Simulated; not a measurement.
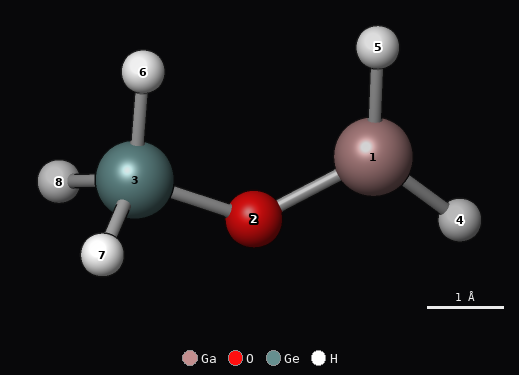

The input geometry (ball-and-stick view, seen at a tilt; atoms are numbered from 1 in the order of the input). Sticks mark near contacts. Bond lengths as drawn: Ga–H 1.56 Å, Ga–O 1.78 Å, Ge–H 1.54 Å and Ge–O 1.77 Å.

Molecular dynamics, with input and output: GaGeH$_{5}$O (part 1 of 3)

- system: GaGeH$_{5}$O, SMILES [GaH2][O][GeH3]
- method: RKS r2SCAN/def2-SVP

The geometry comes from this level: PBE0-D4/def2-TZVP. Figures and captions count atoms from 1; the log counts them from 0 in places.

## Input
```yaml
crystal:
  periodic: [false, false, false]
  atoms:
    - {symbol: Ga, position_ang: [-1.003886, 1.026184, -1.142599]}
    - {symbol: O, position_ang: [-0.189534, -0.471884, -0.627032]}
    - {symbol: Ge, position_ang: [0.758325, -0.848101, 0.818887]}
    - {symbol: H, position_ang: [-1.738292, 0.916303, -2.512101]}
    - {symbol: H, position_ang: [-0.890881, 2.256540, -0.182158]}
    - {symbol: H, position_ang: [0.836377, 0.394482, 1.731270]}
    - {symbol: H, position_ang: [2.166951, -1.266059, 0.362983]}
    - {symbol: H, position_ang: [0.060940, -2.007454, 1.550759]}
basis:
  gaussian: {orbitals: def2-SVP}
hamiltonian: {xc: {name: r2SCAN}}
md: {timestep: 1 fs, n_steps: 50, ensemble: nvt_langevin, temperature: 1000, initial_velocities: maxwell_boltzmann, friction: 0.01, seed: 480}
```

Hardware: 4 threads of Arm Neoverse V2, 23 GiB of memory available, shared host.

Launch command:
```bash
dft run in.yaml --threads 4 --pin off --events-out ev --progress --plain --max-ram 10444MiB
```

## Log
```
Functional definition: r2SCAN
  name "r2SCAN"
  cite "Furness, Kaplan, Ning, Perdew & Sun, J. Phys. Chem. Lett. 11, 8208 (2020) doi:10.1021/acs.jpclett.0c02405"
  cite "Furness, Kaplan, Ning, Perdew & Sun, J. Phys. Chem. Lett. 11, 9248 (2020) doi:10.1021/acs.jpclett.0c03077"
  parent r2scan
  parameter k0 = 0.174
  parameter k1 = 0.065
  parameter a1 = 4.9479
  exchange = r2scan_x(k0 = k0, k1 = k1, a1 = a1)
  correlation = r2scan_c
1139 factors; their error is unknown
mean field evaluation 1: about -111002.0218 eV, gradient 6.2e1 eV
mean field evaluation 2: about -110935.0766 eV, gradient 1.7e2 eV
mean field evaluation 4: about -111008.3059 eV, gradient 1.3e1 eV
mean field evaluation 8: about -111008.5052 eV, gradient 1.8e-1 eV
mean field evaluation 16: about -111008.4470 eV, gradient 1.6e-5 eV
mean field -111008.44699509 eV, -4079.4851828418 hartree, gradient 1.6e-5 eV, S^2 0.000000; 0 other end points of the search recorded, 0 dependent functions left out
the calculation of the forces begins
reference -111008.44700763 eV, -4079.4851833026 hartree; 38, 38 occupied and 65, 65 virtual orbitals, 1139 factors
md step     0: t =     0.00 fs  T =   875.0 K  F+E_penalty+E_count = -111008.44699509 eV  E_kin = 0.904820 eV  (26 SCF iters)
these checks for a lower state are left out or cut short: starts, cluster_reference, orbital_swaps, neighbouring_geometries, increment
1139 factors; their error is unknown
mean field -111008.40154894 eV, -4079.4835127263 hartree, gradient 5.0e-5 eV, S^2 0.000000; 0 other end points of the search recorded, 0 dependent functions left out
the calculation of the forces begins
reference -111008.40156147 eV, -4079.4835131870 hartree; 38, 38 occupied and 65, 65 virtual orbitals, 1139 factors
md step     1: t =     1.00 fs  T =   727.9 K  F+E_penalty+E_count = -111008.40154894 eV  E_kin = 0.752749 eV  (25 SCF iters)
[... from here on the SCF iterations and repeated set-up lines of each step are left out, up to the last step ...]
md step     2: t =     2.00 fs  T =   588.6 K  F+E_penalty+E_count = -111008.29939913 eV  E_kin = 0.608649 eV  (25 SCF iters)
md step     3: t =     3.00 fs  T =   480.7 K  F+E_penalty+E_count = -111008.17999524 eV  E_kin = 0.497036 eV  (26 SCF iters)
md step     4: t =     4.00 fs  T =   350.3 K  F+E_penalty+E_count = -111008.08652379 eV  E_kin = 0.362250 eV  (26 SCF iters)
md step     5: t =     5.00 fs  T =   323.8 K  F+E_penalty+E_count = -111008.04910094 eV  E_kin = 0.334816 eV  (26 SCF iters)
md step     6: t =     6.00 fs  T =   376.2 K  F+E_penalty+E_count = -111008.07050714 eV  E_kin = 0.388970 eV  (25 SCF iters)
md step     7: t =     7.00 fs  T =   431.1 K  F+E_penalty+E_count = -111008.12866664 eV  E_kin = 0.445795 eV  (25 SCF iters)
md step     8: t =     8.00 fs  T =   491.1 K  F+E_penalty+E_count = -111008.17825318 eV  E_kin = 0.507840 eV  (25 SCF iters)
md step     9: t =     9.00 fs  T =   463.4 K  F+E_penalty+E_count = -111008.17421861 eV  E_kin = 0.479157 eV  (25 SCF iters)
md step    10: t =    10.00 fs  T =   382.2 K  F+E_penalty+E_count = -111008.09709179 eV  E_kin = 0.395212 eV  (25 SCF iters)
md step    11: t =    11.00 fs  T =   317.5 K  F+E_penalty+E_count = -111007.98736619 eV  E_kin = 0.328281 eV  (25 SCF iters)
md step    12: t =    12.00 fs  T =   349.6 K  F+E_penalty+E_count = -111007.92436994 eV  E_kin = 0.361516 eV  (25 SCF iters)
md step    13: t =    13.00 fs  T =   446.6 K  F+E_penalty+E_count = -111007.97058614 eV  E_kin = 0.461777 eV  (25 SCF iters)
md step    14: t =    14.00 fs  T =   597.2 K  F+E_penalty+E_count = -111008.07604518 eV  E_kin = 0.617575 eV  (25 SCF iters)
md step    15: t =    15.00 fs  T =   709.2 K  F+E_penalty+E_count = -111008.16242320 eV  E_kin = 0.733397 eV  (25 SCF iters)
md step    16: t =    16.00 fs  T =   752.5 K  F+E_penalty+E_count = -111008.17864459 eV  E_kin = 0.778114 eV  (25 SCF iters)
md step    17: t =    17.00 fs  T =   716.4 K  F+E_penalty+E_count = -111008.13154141 eV  E_kin = 0.740796 eV  (25 SCF iters)
md step    18: t =    18.00 fs  T =   660.6 K  F+E_penalty+E_count = -111008.06061473 eV  E_kin = 0.683095 eV  (25 SCF iters)
md step    19: t =    19.00 fs  T =   637.6 K  F+E_penalty+E_count = -111007.99805773 eV  E_kin = 0.659360 eV  (26 SCF iters)
md step    20: t =    20.00 fs  T =   680.2 K  F+E_penalty+E_count = -111007.96656821 eV  E_kin = 0.703422 eV  (28 SCF iters)
md step    21: t =    21.00 fs  T =   648.1 K  F+E_penalty+E_count = -111007.97715226 eV  E_kin = 0.670228 eV  (25 SCF iters)
md step    22: t =    22.00 fs  T =   783.8 K  F+E_penalty+E_count = -111008.03573215 eV  E_kin = 0.810504 eV  (25 SCF iters)
md step    23: t =    23.00 fs  T =   854.5 K  F+E_penalty+E_count = -111008.10124308 eV  E_kin = 0.883604 eV  (26 SCF iters)
md step    24: t =    24.00 fs  T =   878.1 K  F+E_penalty+E_count = -111008.13679925 eV  E_kin = 0.908021 eV  (26 SCF iters)
md step    25: t =    25.00 fs  T =   918.9 K  F+E_penalty+E_count = -111008.13257172 eV  E_kin = 0.950230 eV  (25 SCF iters)
md step    26: t =    26.00 fs  T =   810.3 K  F+E_penalty+E_count = -111008.09579528 eV  E_kin = 0.837914 eV  (26 SCF iters)
md step    27: t =    27.00 fs  T =   755.2 K  F+E_penalty+E_count = -111008.05453113 eV  E_kin = 0.780923 eV  (26 SCF iters)
md step    28: t =    28.00 fs  T =   728.5 K  F+E_penalty+E_count = -111008.03948337 eV  E_kin = 0.753279 eV  (25 SCF iters)
md step    29: t =    29.00 fs  T =   811.4 K  F+E_penalty+E_count = -111008.07291805 eV  E_kin = 0.839078 eV  (25 SCF iters)
md step    30: t =    30.00 fs  T =   844.4 K  F+E_penalty+E_count = -111008.12410644 eV  E_kin = 0.873135 eV  (25 SCF iters)
md step    31: t =    31.00 fs  T =   802.1 K  F+E_penalty+E_count = -111008.14722506 eV  E_kin = 0.829428 eV  (25 SCF iters)
md step    32: t =    32.00 fs  T =   759.5 K  F+E_penalty+E_count = -111008.13200576 eV  E_kin = 0.785359 eV  (25 SCF iters)
md step    33: t =    33.00 fs  T =   724.1 K  F+E_penalty+E_count = -111008.09060395 eV  E_kin = 0.748735 eV  (25 SCF iters)
md step    34: t =    34.00 fs  T =   669.9 K  F+E_penalty+E_count = -111008.03756065 eV  E_kin = 0.692698 eV  (25 SCF iters)
md step    35: t =    35.00 fs  T =   645.7 K  F+E_penalty+E_count = -111007.98655503 eV  E_kin = 0.667700 eV  (26 SCF iters)
md step    36: t =    36.00 fs  T =   587.1 K  F+E_penalty+E_count = -111007.95427472 eV  E_kin = 0.607152 eV  (26 SCF iters)
md step    37: t =    37.00 fs  T =   612.2 K  F+E_penalty+E_count = -111007.94988824 eV  E_kin = 0.633067 eV  (26 SCF iters)
md step    38: t =    38.00 fs  T =   638.3 K  F+E_penalty+E_count = -111007.97630807 eV  E_kin = 0.660037 eV  (26 SCF iters)
md step    39: t =    39.00 fs  T =   649.1 K  F+E_penalty+E_count = -111008.01202641 eV  E_kin = 0.671226 eV  (26 SCF iters)
md step    40: t =    40.00 fs  T =   615.6 K  F+E_penalty+E_count = -111008.02977686 eV  E_kin = 0.636610 eV  (25 SCF iters)
md step    41: t =    41.00 fs  T =   573.7 K  F+E_penalty+E_count = -111008.00859158 eV  E_kin = 0.593208 eV  (26 SCF iters)
md step    42: t =    42.00 fs  T =   542.9 K  F+E_penalty+E_count = -111007.94729976 eV  E_kin = 0.561374 eV  (27 SCF iters)
md step    43: t =    43.00 fs  T =   537.2 K  F+E_penalty+E_count = -111007.87923650 eV  E_kin = 0.555456 eV  (25 SCF iters)
md step    44: t =    44.00 fs  T =   522.3 K  F+E_penalty+E_count = -111007.85346744 eV  E_kin = 0.540142 eV  (25 SCF iters)
md step    45: t =    45.00 fs  T =   493.6 K  F+E_penalty+E_count = -111007.88432811 eV  E_kin = 0.510457 eV  (25 SCF iters)
md step    46: t =    46.00 fs  T =   590.3 K  F+E_penalty+E_count = -111007.94097352 eV  E_kin = 0.610378 eV  (25 SCF iters)
md step    47: t =    47.00 fs  T =   568.0 K  F+E_penalty+E_count = -111007.96466939 eV  E_kin = 0.587322 eV  (25 SCF iters)
md step    48: t =    48.00 fs  T =   478.0 K  F+E_penalty+E_count = -111007.93664465 eV  E_kin = 0.494281 eV  (25 SCF iters)
md step    49: t =    49.00 fs  T =   404.5 K  F+E_penalty+E_count = -111007.89418101 eV  E_kin = 0.418302 eV  (26 SCF iters)
these checks for a lower state are left out or cut short: starts, cluster_reference, orbital_swaps, neighbouring_geometries, increment
1139 factors; their error is unknown
mean field -111007.86615631 eV, -4079.4638374102 hartree, gradient 4.6e-5 eV, S^2 0.000000; 0 other end points of the search recorded, 0 dependent functions left out
the calculation of the forces begins
reference -111007.86616886 eV, -4079.4638378714 hartree; 38, 38 occupied and 65, 65 virtual orbitals, 1139 factors
1139 factors; their error is unknown
mean field evaluation 320: about -111007.8662 eV, gradient 1.8e-4 eV
mean field -111007.86615631 eV, -4079.4638374102 hartree, gradient 4.6e-5 eV, S^2 0.000000; 1 other end points of the search recorded, 0 dependent functions left out
the calculation of the forces begins
reference -111007.86616886 eV, -4079.4638378714 hartree; 38, 38 occupied and 65, 65 virtual orbitals, 1139 factors
md step    50: t =    50.00 fs  T =   405.8 K  F+E_penalty+E_count = -111007.86615631 eV  E_kin = 0.419680 eV  (28 SCF iters)
```

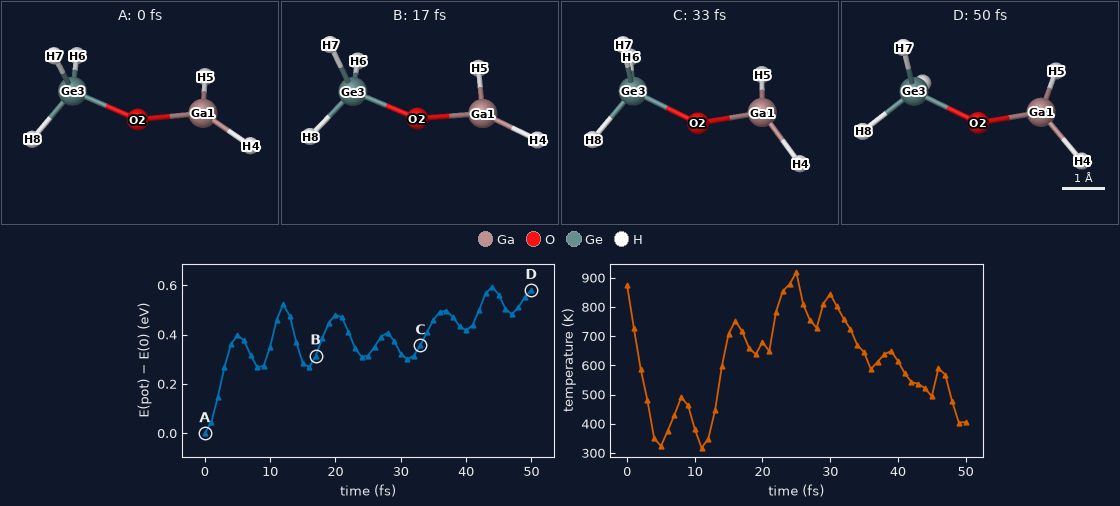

Frames of the molecular dynamics (ball-and-stick, seen at an oblique angle) above the curves, on which the letters mark them. The trajectory kept here has 51 frames over 50 fs. The temperature starts at 875 K, ranges from 317 to 919 K and averages 642 K over the second half. The potential energy ends 0.581 eV above its first value. After an unweighted best fit of the last frame on the first, the root-mean-square displacement is 0.35 Å, and H6 has moved furthest (0.64 Å).

```
Total energy: -111007.86616886 eV, -4079.4638378714 hartree
Atom 0 at    -0.898728     1.182990    -1.009110 Å, force    -1.416247    -0.100344    -0.350438 eV/Å
Atom 1 at    -0.441726    -0.445984    -0.453417 Å, force     0.512889    -0.077612     0.527132 eV/Å
Atom 2 at     0.873603    -0.738731     0.748645 Å, force     0.064193    -2.118122    -1.103378 eV/Å
Atom 3 at    -2.356067     1.065154    -1.641622 Å, force     0.414063     0.083639    -0.019199 eV/Å
Atom 4 at    -0.207894     2.552125    -0.805819 Å, force     0.443898    -0.037427     0.132556 eV/Å
Atom 5 at     0.879684     0.552699     1.511981 Å, force     0.807890     0.742211     0.214780 eV/Å
Atom 6 at     2.021387    -1.498687    -0.196146 Å, force    -0.730110     1.210457     1.168043 eV/Å
Atom 7 at     0.515197    -1.807237     1.858404 Å, force    -0.096575     0.297198    -0.569494 eV/Å
Dipole moment:     0.288064     0.215565     0.127149 e Å
```

## Trajectory as extended XYZ (Å, eV, eV/Å), 51 frames, from step=0 to step=50
```
8
Properties=species:S:1:pos:R:3:forces:R:3 step=0 time_fs=0.0 energy=-111008.44700 temperature=875.0
Ga   -1.0039    1.0262   -1.1426   -0.0897   0.1300  -0.0814
O    -0.1895   -0.4719   -0.6270   -0.0885   0.0040  -0.1522
Ge    0.7583   -0.8481    0.8189    0.1494  -0.0879   0.1996
H    -1.7383    0.9163   -2.5121    0.0354  -0.0137   0.0553
H    -0.8909    2.2565   -0.1822    0.0019  -0.0411  -0.0208
H     0.8364    0.3945    1.7313    0.0011  -0.0115  -0.0025
H     2.1670   -1.2661    0.3630   -0.0205   0.0048   0.0094
H     0.0609   -2.0075    1.5508    0.0108   0.0154  -0.0074
8
Properties=species:S:1:pos:R:3:forces:R:3 step=1 time_fs=1.0 energy=-111008.40155 temperature=727.9
Ga   -1.0024    1.0270   -1.1415   -0.1099   0.4995  -0.1611
O    -0.1935   -0.4690   -0.6224   -0.1246  -0.1508  -0.1811
Ge    0.7567   -0.8489    0.8173    0.7255  -0.3972   0.1616
H    -1.7451    0.9266   -2.5356    0.1678   0.0109   0.3910
H    -0.8191    2.2813   -0.1718   -0.1078  -0.3478  -0.2831
H     0.8132    0.4046    1.7172    0.1148  -0.0149  -0.0237
H     2.1977   -1.3179    0.3363   -0.7105   0.2928   0.2647
H     0.0722   -1.9957    1.6025    0.0446   0.1074  -0.1683
8
Properties=species:S:1:pos:R:3:forces:R:3 step=2 time_fs=2.0 energy=-111008.29940 temperature=588.6
Ga   -1.0010    1.0274   -1.1405   -0.1347   0.8247  -0.2850
O    -0.1972   -0.4648   -0.6169   -0.1605  -0.3126  -0.2257
Ge    0.7551   -0.8496    0.8157    1.0762  -0.7307   0.1596
H    -1.7525    0.9344   -2.5608    0.2991   0.0332   0.7115
H    -0.7533    2.3004   -0.1616   -0.2278  -0.5853  -0.4938
H     0.7913    0.4059    1.7038    0.2166   0.0765   0.0194
H     2.2198   -1.3613    0.3118   -1.1486   0.5079   0.4414
H     0.0822   -1.9848    1.6487    0.0797   0.1863  -0.3273
8
Properties=species:S:1:pos:R:3:forces:R:3 step=3 time_fs=3.0 energy=-111008.17999 temperature=480.7
Ga   -0.9994    1.0273   -1.1397   -0.1228   1.1039  -0.3605
O    -0.2002   -0.4597   -0.6112   -0.1861  -0.4798  -0.2850
Ge    0.7540   -0.8503    0.8139    1.2591  -1.0406   0.2015
H    -1.7582    0.9436   -2.5780    0.3777   0.0401   0.9171
H    -0.6920    2.3121   -0.1539   -0.3428  -0.7443  -0.6431
H     0.7668    0.4044    1.6917    0.3147   0.1881   0.0802
H     2.2322   -1.4042    0.2939   -1.4081   0.6828   0.5540
H     0.0893   -1.9756    1.6859    0.1082   0.2499  -0.4641
8
Properties=species:S:1:pos:R:3:forces:R:3 step=4 time_fs=4.0 energy=-111008.08652 temperature=350.3
Ga   -0.9980    1.0276   -1.1392   -0.0436   1.2947  -0.3507
O    -0.2031   -0.4551   -0.6055   -0.2146  -0.6226  -0.3553
Ge    0.7532   -0.8513    0.8121    1.3152  -1.2706   0.3081
H    -1.7571    0.9559   -2.5823    0.3805   0.0304   0.9729
H    -0.6353    2.3142   -0.1507   -0.4410  -0.8142  -0.7220
H     0.7417    0.4028    1.6834    0.3998   0.2654   0.1207
H     2.2345   -1.4413    0.2845   -1.5262   0.8118   0.6068
H     0.0954   -1.9694    1.7159    0.1299   0.3051  -0.5806
8
Properties=species:S:1:pos:R:3:forces:R:3 step=5 time_fs=5.0 energy=-111008.04910 temperature=323.8
Ga   -0.9967    1.0282   -1.1389    0.0749   1.3918  -0.2985
O    -0.2065   -0.4514   -0.5991   -0.2570  -0.7402  -0.4432
Ge    0.7525   -0.8525    0.8102    1.2818  -1.3325   0.5247
H    -1.7516    0.9705   -2.5759    0.3246   0.0054   0.9125
H    -0.5844    2.3074   -0.1579   -0.5101  -0.7923  -0.7211
H     0.7217    0.4038    1.6795    0.4621   0.2712   0.1106
H     2.2271   -1.4627    0.2860   -1.5164   0.8631   0.5927
H     0.1011   -1.9609    1.7437    0.1401   0.3337  -0.6776
```

The run behind this (8 atoms in its input) needed 76 s of wall time on 4 threads of Arm Neoverse V2. The machine was shared, and the program was a development build.
